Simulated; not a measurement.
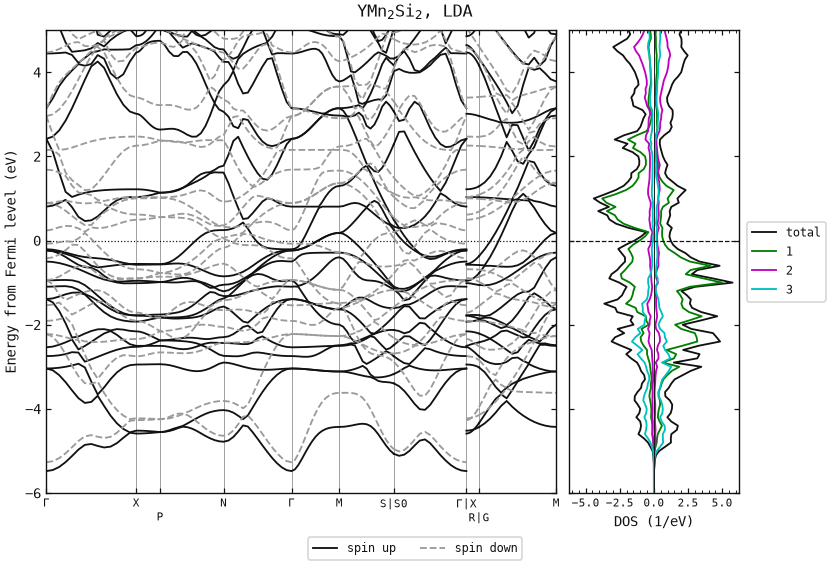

Band structure and density of states. Energies are counted from the Fermi level. The partial curves are projected on Löwdin-orthogonalised atomic shells. Spin-down states are drawn negative.

Structure: YMn2Si2, space group I4/mmm, 5 atoms in the cell.

DFT LDA, scalar-relativistic, plane waves, PAW, spin-polarised, 12×12×12 k mesh.

Question: The numbered curves are projections. Which is which? The candidates: Mn 3d, Si 3p, Y 4d.

Answer: 1 is Mn 3d; 2 is Y 4d; 3 is Si 3p.

Question: Does this material conduct, going by its bands?

Answer: A metal: 3 spin-up and 1 spin-down bands cross the Fermi level along this path.

The atoms aren't at rest in this cell (largest force 0.4 eV/Å), so the relaxed material can differ. The cell is at −9 GPa in this functional.

The LDA single point behind this (5 atoms in its input) took 9.5 min on one thread of Intel Xeon at 2.5 GHz (Skylake/Cascade Lake), with a peak memory of 1.4 GiB. The host was shared, and the program was a development build.
